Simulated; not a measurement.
# Match the bands to the compounds

BP and GaP in one structure type (F4̄3m), both from an HSE06 calculation by the program. They differ in one element alone, B and Ga, which stand in one column of the periodic table. Each panel has its zero at its own valence-band top.

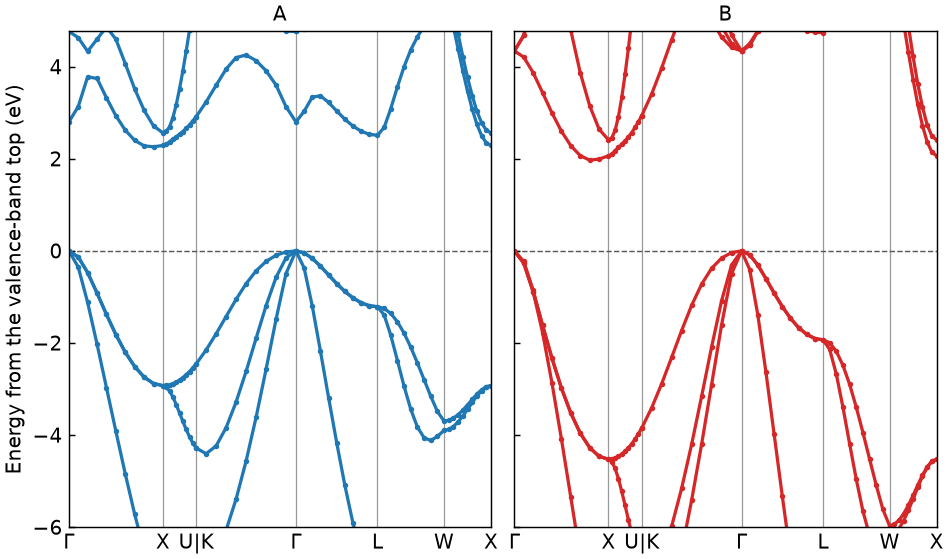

**Which panel shows which compound? The gap rises down the column in these runs.**

A is GaP and B is BP.

| compound | a (Å) | gap on the path (eV) | kind | valence top | conduction bottom |
| --- | --- | --- | --- | --- | --- |
| BP | 4.54 | 1.97 | indirect | Γ | between X and Γ (about 20 % of the way from X) |
| GaP | 5.45 | 2.26 | indirect | Γ | between X and Γ (about 10 % of the way from X) |

Both gaps are indirect on this path.

Run times and hardware (SCF and bands, HSE06, 2 atoms, k-mesh 6×6×6, cutoff 420 eV), all on 12 threads of Arm Neoverse V2, shared host:

| formula | wall time |
| --- | --- |
| BP | 45 s |
| GaP | 64 s |
